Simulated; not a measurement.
# ScAg: LDA, GGA and meta-GGA on one cell

Aim: hold the geometry of ScAg and change the functional (LDA, r²SCAN, PBE), with LAPW and PAW, to see how pressure and electronic structure move. Some runs scale the volume too.

Computed with an electronic-structure code (DFT, scalar-relativistic, functionals as named in each step, unless a step's input says otherwise).

**1. The system as given**

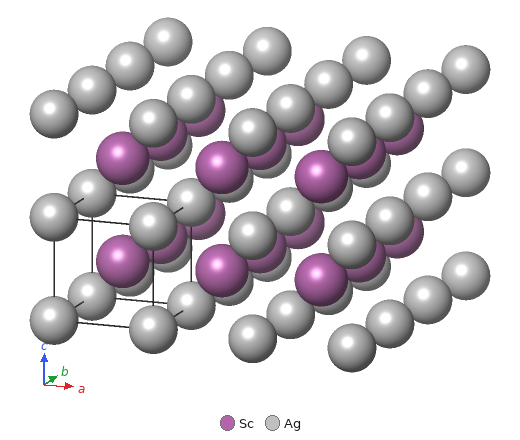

Start, viewed slightly off an axis; scandium pink, silver light grey. 3×3×2 cells are drawn. Atoms on the faces are drawn again on the opposite ones.

As a file:

```xyz
2
Lattice="3.4211 0.0000 0.0000 0.0000 3.4211 0.0000 0.0000 0.0000 3.4211" Properties=species:S:1:pos:R:3 pbc="T T T"
Sc    1.7106    1.7106    1.7106
Ag    0.0000    0.0000    0.0000
```

Atoms are numbered in the order of the input: Sc1, Ag2.

**2. LDA, LAPW**

File input.yaml:

```yaml
crystal:
  lattice:
    - [3.42110253, 0.0, 0.0]
    - [0.0, 3.42110253, 0.0]
    - [0.0, 0.0, 3.42110253]
  atoms:
    - { symbol: Sc, position: [0.5, 0.5, 0.5] }
    - { symbol: Ag, position: [0.0, 0.0, 0.0] }
kpoints:
  mp_grid: { grid: [10, 10, 10] }
  band_path:
    path:
      - [0.0, 0.0, 0.0]
      - [0.0, 0.5, 0.0]
      - [0.5, 0.5, 0.0]
      - [0.0, 0.0, 0.0]
      - [0.5, 0.5, 0.5]
      - [0.0, 0.5, 0.0]
      - [0.5, 0.5, 0.5]
      - [0.5, 0.5, 0.0]
    npoints: 5
scf:
  occupations: { method: fermi_dirac, width: 0.05 }
hamiltonian:
  xc: lda
  pseudopotentials: { kind: all_electron, lapw: { basis_error: 0.00025 } }
output:
  forces: true
  stress: true
  eigenvalues: true
```

The program printed (excerpt; [...] marks lines left out):

```text
LAPW: plane waves up to 8.041 Å⁻¹, error target 2.5e-4 eV per atom; small_component_spin mean_spin; Sc in spheres of 1.443 Å, 11 of its electrons in bands, Dirac shells []; Ag in spheres of 1.520 Å, 19 of its electrons in bands, Dirac shells []
[...]
Pseudopotentials: kind: all_electron
Pseudopotential: Sc, LAPW, valence charge 11, Koelling and Harmon's equation, gaussian nucleus
Pseudopotential: Ag, LAPW, valence charge 19, Koelling and Harmon's equation, gaussian nucleus
Functional definition: SPW92
[...]
Crystal: 2 atoms, lattice volume = 40.040 Å³
Basis set: ecut = 246.33378116466343 eV, 365 PW (Γ), exchange–correlation at level 2
Bands: 19, of which v1, the nominal top of the filled ones, is band 15 counted from 1 (14 counted from 0)
Symmetry: 48 space group operations
Space group: Pm-3m (ITA 221), of the structure as read, at distance tolerance 3.4e-5 Å
k-points: 56 of 1000
[...]
SCF iter   1: F=—  HF=-165274.393220 eV  |F-HF|=—  |Δ(HF+E_count)|=         —  Δρ=2.44e-2  dr2=2.23e-1  ethr=7.41e-4  ⟨swp⟩=2.2  Hψ=7839  notcnv=0
[...]
the basis was enlarged: its passes take 480.7 KiB over the memory plan, 1 of 1 planned eigensolver slots
[...]
SCF iter  10: F=-165273.493979 eV  HF=-165273.493979 eV  |F-HF|=8.18e-9  |Δ(HF+E_count)|=   1.75e-9  Δρ=5.83e-6  dr2=1.94e-8  ethr=6.62e-10  ⟨swp⟩=2.0  Hψ=3187  notcnv=0
[...]
NSCF: frozen V_eff on 36 k-points
SCF converged after 10 iterations
Free energy (F): -165273.493979 eV
[...]
E sigma→0 (E₀):  -165273.486847 eV
Entropy (-TS):   -0.014265 eV (-7.132 meV/atom)
Fermi energy:    14.014105 eV
[...]
--- Forces (eV/Å), atoms counted from 1 ---
  atom   1  Sc    -0.00000000     0.00000000    -0.00000000
  atom   2  Ag    -0.00000000     0.00000000     0.00000000
[...]
--- Stress (GPa, compression-positive) ---
       -6.194900      -0.000000       0.000000
       -0.000000      -6.194900       0.000000
        0.000000       0.000000      -6.194900
  P = ⅓ Tr σ = -6.1949 GPa (-61.949 kbar)
--- Band table (eV; the first three rows and the last of 56) ---
  k-point 0: bands = ["-78.3378", "-41.8562", "-41.8562", "-41.8562", "-35.5638", "-14.3813", "-14.3813", "-14.3813", "7.1997", "8.3627", "8.3627", "9.3601", "9.3601", "9.3601", "14.5243", "14.5243", "16.6308", "16.6308", "16.6308"]
[...]
```

Run time: 18 s. Hardware: 1 thread, shared host.

Result: pressure -6.19 GPa; no gap.

**3. LDA, PAW**

Changes to input.yaml since step 2:

```diff
@@ -25,3 +25,3 @@
   xc: lda
-  pseudopotentials: { kind: all_electron, lapw: { basis_error: 0.00025 } }
+  pseudopotentials: { kind: paw }
 output:
@@ -30 +30,2 @@
   eigenvalues: true
+  efg: { contact_densities: true }
```

The program printed (excerpt; [...] marks lines left out):

```text
Ag: output.efg is read without spin–orbit coupling, which moves field gradients at and beside such atoms by some per cent and up to a factor of two; PAW files take it under magnetization.noncollinear and magnetization.spin_orbit
[...]
Pseudopotentials: kind: paw
Pseudopotential: Sc, paw, valence charge 11, recommended cutoff 420 eV (normal)
Pseudopotential: Ag, paw, valence charge 19, recommended cutoff 420 eV (normal)
[... 1 set-up line as earlier in the session ...]
[...]
Crystal: 2 atoms, lattice volume = 40.040 Å³
Basis set: ecut = 420 eV, 751 PW (Γ)
Bands: 19, of which v1, the nominal top of the filled ones, is band 15 counted from 1 (14 counted from 0)
[... 2 set-up lines as earlier in the session ...]
k-points: 56 of 1000
[...]
  atom   1  Sc     0.00000000     0.00000000     0.00000000
  atom   2  Ag     0.00000000     0.00000000    -0.00000000
[...]
--- Stress (GPa, compression-positive) ---
       -6.199995       0.000000       0.000000
        0.000000      -6.199995       0.000000
        0.000000       0.000000      -6.199995
  P = ⅓ Tr σ = -6.2000 GPa (-62.000 kbar)
--- PAW observables at the nuclei: V_zz in 10²¹ V/m², potentials from the cell's mean, atoms counted from 1 ---
  atom   1  Sc V_zz =    +0.000000   η = 0.0000   by run symmetry: forbidden
            electrostatic potential = -2372.256518 V   contact ρ = 48236.469976 e/Å³
  atom   2  Ag V_zz =    +0.000000   η = 0.0000   by run symmetry: forbidden
            electrostatic potential = -7477.870282 V   contact ρ = 944601.517002 e/Å³
--- Band table (eV; the first three rows and the last of 56) ---
  k-point 0: bands = ["-79.1697", "-42.6819", "-42.6819", "-42.6819", "-36.3753", "-15.1966", "-15.1966", "-15.1966", "6.3949", "7.5607", "7.5607", "8.5562", "8.5562", "8.5562", "13.7189", "13.7189", "15.8260", "15.8260", "15.8260"]
[...]
```

Wall time 4.3 s (1 thread, shared host).

This run gives: pressure -6.20 GPa; no gap.

**4. LDA, LAPW, volume × 1.04**

File input.yaml:

```yaml
crystal:
  lattice:
    - [3.4661221997, 0.0, 0.0]
    - [0.0, 3.4661221997, 0.0]
    - [0.0, 0.0, 3.4661221997]
  atoms:
    - { symbol: Sc, position: [0.5, 0.5, 0.5] }
    - { symbol: Ag, position: [0.0, 0.0, 0.0] }
kpoints:
  mp_grid: { grid: [10, 10, 10] }
scf:
  occupations: { method: fermi_dirac, width: 0.05 }
hamiltonian:
  xc: lda
  pseudopotentials: { kind: all_electron, lapw: { basis_error: 0.00025 } }
output:
  forces: true
  stress: true
  eigenvalues: true
```

The program printed (excerpt; [...] marks lines left out):

```text
LAPW: plane waves up to 7.928 Å⁻¹, error target 2.5e-4 eV per atom; small_component_spin mean_spin; Sc in spheres of 1.463 Å, 11 of its electrons in bands, Dirac shells []; Ag in spheres of 1.539 Å, 19 of its electrons in bands, Dirac shells []
[...]
[... 4 set-up lines as earlier in the session ...]
[...]
Crystal: 2 atoms, lattice volume = 41.642 Å³
Basis set: ecut = 239.4680380561278 eV, 365 PW (Γ), exchange–correlation at level 2
Bands: 19, of which v1, the nominal top of the filled ones, is band 15 counted from 1 (14 counted from 0)
[... 1 set-up line as earlier in the session ...]
Space group: Pm-3m (ITA 221), of the structure as read, at distance tolerance 3.5e-5 Å
k-points: 56 of 1000
[...]
SCF iter  10: F=-165273.418661 eV  HF=-165273.418661 eV  |F-HF|=2.91e-11  |Δ(HF+E_count)|=   1.15e-7  Δρ=4.54e-6  dr2=1.07e-8  ethr=5.99e-10  ⟨swp⟩=2.2  Hψ=3215  notcnv=0
[...]
SCF converged after 10 iterations
Free energy (F): -165273.418661 eV
[...]
E sigma→0 (E₀):  -165273.411636 eV
Entropy (-TS):   -0.014049 eV (-7.025 meV/atom)
Fermi energy:    13.333624 eV
[...]
--- Forces (eV/Å), atoms counted from 1 ---
  atom   1  Sc    -0.00000000     0.00000000     0.00000000
  atom   2  Ag    -0.00000000     0.00000000     0.00000000
[...]
--- Stress (GPa, compression-positive) ---
       -8.768625       0.000000       0.000000
        0.000000      -8.768625       0.000000
        0.000000       0.000000      -8.768625
  P = ⅓ Tr σ = -8.7686 GPa (-87.686 kbar)
--- Band table (eV; the first three rows and the last of 56) ---
  k-point 0: bands = ["-78.9053", "-42.4244", "-42.4244", "-42.4244", "-36.3378", "-15.1548", "-15.1548", "-15.1548", "6.7007", "7.8680", "7.8680", "8.7873", "8.7873", "8.7873", "13.8214", "13.8214", "15.8228", "15.8228", "15.8228"]
[...]
```

Wall time 16 s (1 thread, shared host).

This run gives: pressure -8.77 GPa; no gap.

**5. LDA, PAW, volume × 1.04**

Changes to input.yaml since step 4:

```diff
@@ -14,3 +14,3 @@
   xc: lda
-  pseudopotentials: { kind: all_electron, lapw: { basis_error: 0.00025 } }
+  pseudopotentials: { kind: paw }
 output:
@@ -19 +19,2 @@
   eigenvalues: true
+  efg: { contact_densities: true }
```

The program printed (excerpt; [...] marks lines left out):

```text
Ag: output.efg is read without spin–orbit coupling, which moves field gradients at and beside such atoms by some per cent and up to a factor of two; PAW files take it under magnetization.noncollinear and magnetization.spin_orbit
[...]
[... 4 set-up lines as earlier in the session ...]
[...]
Crystal: 2 atoms, lattice volume = 41.642 Å³
Basis set: ecut = 420 eV, 799 PW (Γ)
Bands: 19, of which v1, the nominal top of the filled ones, is band 15 counted from 1 (14 counted from 0)
[... 2 set-up lines as earlier in the session ...]
k-points: 56 of 1000
[...]
  atom   1  Sc    -0.00000000    -0.00000000    -0.00000000
  atom   2  Ag    -0.00000000     0.00000000     0.00000000
[...]
--- Stress (GPa, compression-positive) ---
       -8.772699       0.000000       0.000000
        0.000000      -8.772699       0.000000
        0.000000       0.000000      -8.772699
  P = ⅓ Tr σ = -8.7727 GPa (-87.727 kbar)
--- PAW observables at the nuclei: V_zz in 10²¹ V/m², potentials from the cell's mean, atoms counted from 1 ---
  atom   1  Sc V_zz =    +0.000000   η = 0.0000   by run symmetry: forbidden
            electrostatic potential = -2371.435876 V   contact ρ = 48236.226653 e/Å³
  atom   2  Ag V_zz =    +0.000000   η = 0.0000   by run symmetry: forbidden
            electrostatic potential = -7477.282058 V   contact ρ = 944597.436870 e/Å³
--- Band table (eV; the first three rows and the last of 56) ---
  k-point 0: bands = ["-79.7065", "-43.2193", "-43.2193", "-43.2193", "-37.1185", "-15.9391", "-15.9391", "-15.9391", "5.9267", "7.0967", "7.0967", "8.0143", "8.0143", "8.0143", "13.0471", "13.0471", "15.0490", "15.0490", "15.0490"]
[...]
```

It took 3.5 s on 1 thread, shared host.

This run gives: pressure -8.77 GPa; no gap.

**6. r²SCAN, LAPW**

File input.yaml:

```yaml
crystal:
  lattice:
    - [3.42110253, 0.0, 0.0]
    - [0.0, 3.42110253, 0.0]
    - [0.0, 0.0, 3.42110253]
  atoms:
    - { symbol: Sc, position: [0.5, 0.5, 0.5] }
    - { symbol: Ag, position: [0.0, 0.0, 0.0] }
kpoints:
  mp_grid: { grid: [10, 10, 10] }
  band_path:
    path:
      - [0.0, 0.0, 0.0]
      - [0.0, 0.5, 0.0]
      - [0.5, 0.5, 0.0]
      - [0.0, 0.0, 0.0]
      - [0.5, 0.5, 0.5]
      - [0.0, 0.5, 0.0]
      - [0.5, 0.5, 0.5]
      - [0.5, 0.5, 0.0]
    npoints: 5
scf:
  occupations: { method: fermi_dirac, width: 0.05 }
hamiltonian:
  xc: r2scan
  pseudopotentials: { kind: all_electron, lapw: { basis_error: 0.00025 } }
output:
  forces: true
  stress: true
  eigenvalues: true
```

The program printed (excerpt; [...] marks lines left out):

```text
LAPW: plane waves up to 8.056 Å⁻¹, error target 2.5e-4 eV per atom; small_component_spin mean_spin; Sc in spheres of 1.445 Å, 11 of its electrons in bands, Dirac shells []; Ag in spheres of 1.518 Å, 19 of its electrons in bands, Dirac shells []
[...]
[... 3 set-up lines as earlier in the session ...]
Functional definition: r2SCAN
[...]
Crystal: 2 atoms, lattice volume = 40.040 Å³
Basis set: ecut = 247.2494886573425 eV, 365 PW (Γ), exchange–correlation at level 3
Bands: 19, of which v1, the nominal top of the filled ones, is band 15 counted from 1 (14 counted from 0)
[... 2 set-up lines as earlier in the session ...]
k-points: 56 of 1000
[...]
NSCF: frozen V_eff on 36 k-points
SCF converged after 10 iterations
Free energy (F): -165478.322303 eV
[...]
E sigma→0 (E₀):  -165478.315389 eV
Entropy (-TS):   -0.013827 eV (-6.913 meV/atom)
Fermi energy:    14.354320 eV
[...]
--- Forces (eV/Å), atoms counted from 1 ---
  atom   1  Sc    -0.00000000     0.00000000    -0.00000000
  atom   2  Ag    -0.00000000    -0.00000000    -0.00000000
[...]
--- Stress (GPa, compression-positive) ---
       -0.341263      -0.000000       0.000000
       -0.000000      -0.341263       0.000000
        0.000000       0.000000      -0.341263
  P = ⅓ Tr σ = -0.3413 GPa (-3.413 kbar)
--- Band table (eV; the first three rows and the last of 56) ---
  k-point 0: bands = ["-80.9300", "-43.4910", "-43.4910", "-43.4910", "-38.0010", "-15.5509", "-15.5509", "-15.5509", "7.1457", "8.3438", "8.3438", "9.4004", "9.4004", "9.4004", "15.0235", "15.0235", "17.1520", "17.1520", "17.1520"]
[...]
```

It took 24 s on 1 thread, shared host.

This run gives: pressure -0.34 GPa; no gap.

**7. r²SCAN, PAW**

Changes to input.yaml since step 6:

```diff
@@ -25,3 +25,3 @@
   xc: r2scan
-  pseudopotentials: { kind: all_electron, lapw: { basis_error: 0.00025 } }
+  pseudopotentials: { kind: paw }
 output:
@@ -30 +30,2 @@
   eigenvalues: true
+  efg: { contact_densities: true }
```

The program printed (excerpt; [...] marks lines left out):

```text
Ag: output.efg is read without spin–orbit coupling, which moves field gradients at and beside such atoms by some per cent and up to a factor of two; PAW files take it under magnetization.noncollinear and magnetization.spin_orbit
[...]
[... 1 set-up line as earlier in the session ...]
Pseudopotential: Sc, paw, valence charge 11, recommended cutoff 500 eV (meta_gga)
Pseudopotential: Ag, paw, valence charge 19, recommended cutoff 500 eV (meta_gga)
[... 1 set-up line as earlier in the session ...]
[...]
Crystal: 2 atoms, lattice volume = 40.040 Å³
Basis set: ecut = 500 eV, 1021 PW (Γ), exchange–correlation on 100×100×100 points (64 copies of the dense FFT grid, shifted against one another)
Bands: 19, of which v1, the nominal top of the filled ones, is band 15 counted from 1 (14 counted from 0)
[... 2 set-up lines as earlier in the session ...]
[...]
  atom   1  Sc     0.00000000     0.00000000     0.00000000
  atom   2  Ag    -0.00000000     0.00000000     0.00000000
[...]
--- Stress (GPa, compression-positive) ---
       -0.330464      -0.000000       0.000000
       -0.000000      -0.330464       0.000000
        0.000000       0.000000      -0.330464
  P = ⅓ Tr σ = -0.3305 GPa (-3.305 kbar)
--- PAW observables at the nuclei: V_zz in 10²¹ V/m², potentials from the cell's mean, atoms counted from 1 ---
  atom   1  Sc V_zz =    -0.000000   η = 0.0000   by run symmetry: forbidden
            electrostatic potential = -2371.516744 V   contact ρ = 48503.662762 e/Å³
  atom   2  Ag V_zz =    +0.000000   η = 0.0000   by run symmetry: forbidden
            electrostatic potential = -7477.962203 V   contact ρ = 947835.176431 e/Å³
--- Band table (eV; the first three rows and the last of 56) ---
  k-point 0: bands = ["-81.7121", "-44.2771", "-44.2771", "-44.2771", "-38.7900", "-16.3408", "-16.3408", "-16.3408", "6.3479", "7.5459", "7.5459", "8.6030", "8.6030", "8.6030", "14.2252", "14.2252", "16.3527", "16.3527", "16.3527"]
[...]
```

Wall time 10 s (1 thread, shared host).

Result: pressure -0.33 GPa; no gap.

**8. PBE, LAPW**

Changes to input.yaml since step 7:

```diff
@@ -24,4 +24,4 @@
 hamiltonian:
-  xc: r2scan
-  pseudopotentials: { kind: paw }
+  xc: pbe
+  pseudopotentials: { kind: all_electron, lapw: { basis_error: 0.00025 } }
 output:
@@ -30,2 +30 @@
   eigenvalues: true
-  efg: { contact_densities: true }
```

The program printed (excerpt; [...] marks lines left out):

```text
LAPW: plane waves up to 8.056 Å⁻¹, error target 2.5e-4 eV per atom; small_component_spin mean_spin; Sc in spheres of 1.445 Å, 11 of its electrons in bands, Dirac shells []; Ag in spheres of 1.518 Å, 19 of its electrons in bands, Dirac shells []
[...]
[... 3 set-up lines as earlier in the session ...]
Functional definition: PBE
[...]
Crystal: 2 atoms, lattice volume = 40.040 Å³
Basis set: ecut = 247.2494886573425 eV, 365 PW (Γ), exchange–correlation at level 2
Bands: 19, of which v1, the nominal top of the filled ones, is band 15 counted from 1 (14 counted from 0)
[... 2 set-up lines as earlier in the session ...]
k-points: 56 of 1000
[...]
NSCF: frozen V_eff on 36 k-points
SCF converged after 10 iterations
Free energy (F): -165452.434608 eV
[...]
E sigma→0 (E₀):  -165452.427377 eV
Entropy (-TS):   -0.014462 eV (-7.231 meV/atom)
Fermi energy:    14.365945 eV
[...]
--- Forces (eV/Å), atoms counted from 1 ---
  atom   1  Sc    -0.00000000     0.00000000     0.00000000
  atom   2  Ag    -0.00000000     0.00000000    -0.00000000
[...]
--- Stress (GPa, compression-positive) ---
        1.310151       0.000000       0.000000
        0.000000       1.310151       0.000000
        0.000000       0.000000       1.310151
  P = ⅓ Tr σ = 1.3102 GPa (13.102 kbar)
--- Band table (eV; the first three rows and the last of 56) ---
  k-point 0: bands = ["-78.2313", "-41.6689", "-41.6689", "-41.6689", "-35.7490", "-14.2922", "-14.2922", "-14.2922", "7.5592", "8.6897", "8.6897", "9.6883", "9.6883", "9.6883", "14.8924", "14.8924", "16.9893", "16.9893", "16.9893"]
[...]
```

Run time: 18 s. Hardware: 1 thread, shared host.

In short: pressure 1.31 GPa; no gap.

**9. PBE, PAW**

Changes to input.yaml since step 8:

```diff
@@ -25,3 +25,3 @@
   xc: pbe
-  pseudopotentials: { kind: all_electron, lapw: { basis_error: 0.00025 } }
+  pseudopotentials: { kind: paw }
 output:
@@ -30 +30,2 @@
   eigenvalues: true
+  efg: { contact_densities: true }
```

The program printed (excerpt; [...] marks lines left out):

```text
Ag: output.efg is read without spin–orbit coupling, which moves field gradients at and beside such atoms by some per cent and up to a factor of two; PAW files take it under magnetization.noncollinear and magnetization.spin_orbit
[...]
[... 4 set-up lines as earlier in the session ...]
[...]
Crystal: 2 atoms, lattice volume = 40.040 Å³
Basis set: ecut = 420 eV, 751 PW (Γ), exchange–correlation on 48×48×48 points (8 copies of the dense FFT grid, shifted against one another)
Bands: 19, of which v1, the nominal top of the filled ones, is band 15 counted from 1 (14 counted from 0)
[... 2 set-up lines as earlier in the session ...]
k-points: 56 of 1000
[...]
  atom   1  Sc     0.00000000    -0.00000000    -0.00000000
  atom   2  Ag    -0.00000000     0.00000000     0.00000000
[...]
--- Stress (GPa, compression-positive) ---
        1.309905       0.000000       0.000000
        0.000000       1.309905       0.000000
        0.000000       0.000000       1.309905
  P = ⅓ Tr σ = 1.3099 GPa (13.099 kbar)
--- PAW observables at the nuclei: V_zz in 10²¹ V/m², potentials from the cell's mean, atoms counted from 1 ---
  atom   1  Sc V_zz =    -0.000000   η = 0.0000   by run symmetry: forbidden
            electrostatic potential = -2372.449194 V   contact ρ = 48560.099552 e/Å³
  atom   2  Ag V_zz =    +0.000000   η = 0.0000   by run symmetry: forbidden
            electrostatic potential = -7478.053129 V   contact ρ = 948463.155831 e/Å³
--- Band table (eV; the first three rows and the last of 56) ---
  k-point 0: bands = ["-79.0279", "-42.4694", "-42.4694", "-42.4694", "-36.5482", "-15.0923", "-15.0923", "-15.0923", "6.7581", "7.8894", "7.8894", "8.8875", "8.8875", "8.8875", "14.0912", "14.0912", "16.1880", "16.1880", "16.1880"]
[...]
```

Run time: 4.3 s. Hardware: 1 thread, shared host.

Read from it: pressure 1.31 GPa; no gap.

**10. Comparison**

```
                     run  pressure (GPa)  SCF cycles, all passes
               LDA, LAPW           -6.19                      10
                LDA, PAW           -6.20                       6
LDA, LAPW, volume × 1.04           -8.77                      10
 LDA, PAW, volume × 1.04           -8.77                       6
            r²SCAN, LAPW           -0.34                      10
             r²SCAN, PAW           -0.33                       7
               PBE, LAPW            1.31                      10
                PBE, PAW            1.31                       6
```

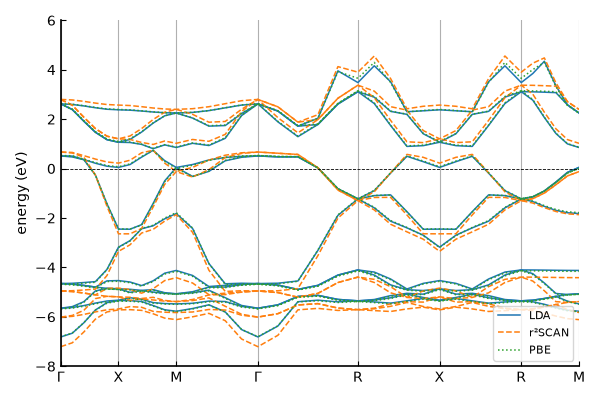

Bands of 3 runs (LDA; r²SCAN; PBE) drawn together, counted from each run's Fermi level.

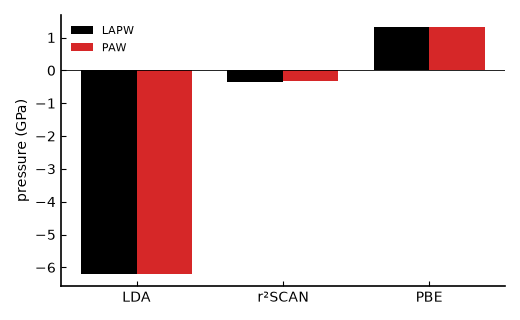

Pressure at the given cell by functional.

**11. What came out**

| quantity | value |
| --- | --- |
| pressure, LDA (LAPW) | -6.19 GPa |
| pressure, r²SCAN (LAPW) | -0.34 GPa |
| pressure, PBE (LAPW) | 1.31 GPa |
| pressure, LDA, LAPW, volume × 1.04 | -8.77 GPa |

**Reading.** LAPW pressures run LDA (-6.2 GPa) < r²SCAN (-0.3 GPa) < PBE (1.3 GPa); a lower pressure means a smaller equilibrium volume. Over the pairs set side by side here (LDA, LDA, r²SCAN, PBE), PAW stays within 0.01 GPa of LAPW.
